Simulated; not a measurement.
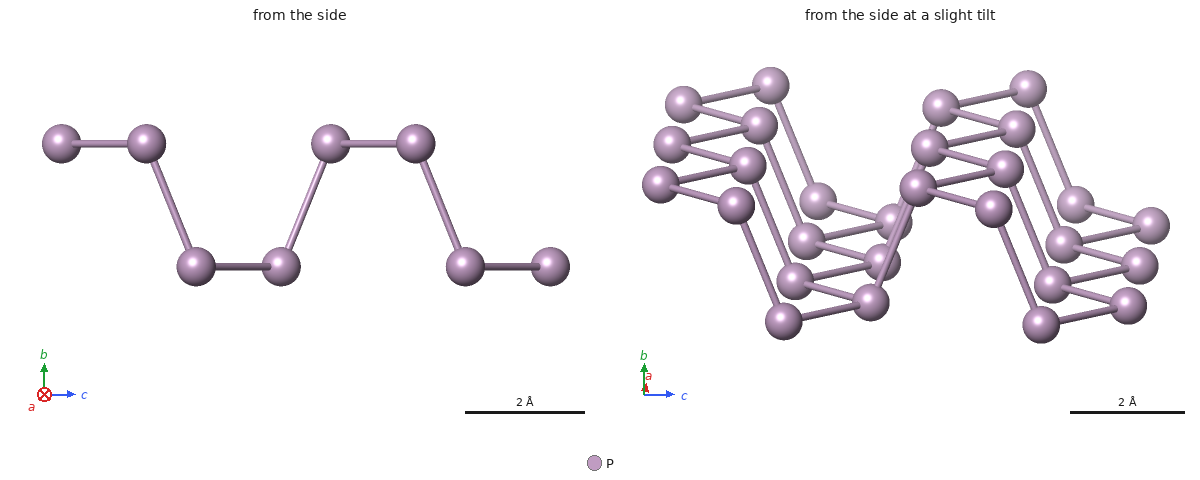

A ball-and-stick picture of a periodic sheet, seen from the side and from the side at a slight tilt. The surface normal points up in side views; the vacuum is left out. 3×2 cells are drawn in the plane, with atoms at the edges repeated.

The cell holds 4 P.

What is the thickness of the slab?

About 2.1 Å from the lowest to the highest atom.

What is the stacking of atomic planes, top to bottom?

Two planes: P / P.

How is it built?

About every P there are three P in a trigonal pyramidal arrangement at about 2.2 Å. The bonds build P layers parallel to the surface.

Origin of the cell: a structure listed in the Materials Project. The cell was then strained or its atoms displaced on purpose. It was run through an electronic-structure code as a DFT input.

The r2SCAN single point behind this (4 atoms in its input) took 27 s (wall time) on one thread of Arm Neoverse V1, with a peak memory of 1.5 GiB. The host was shared with other jobs. The program was a development build.
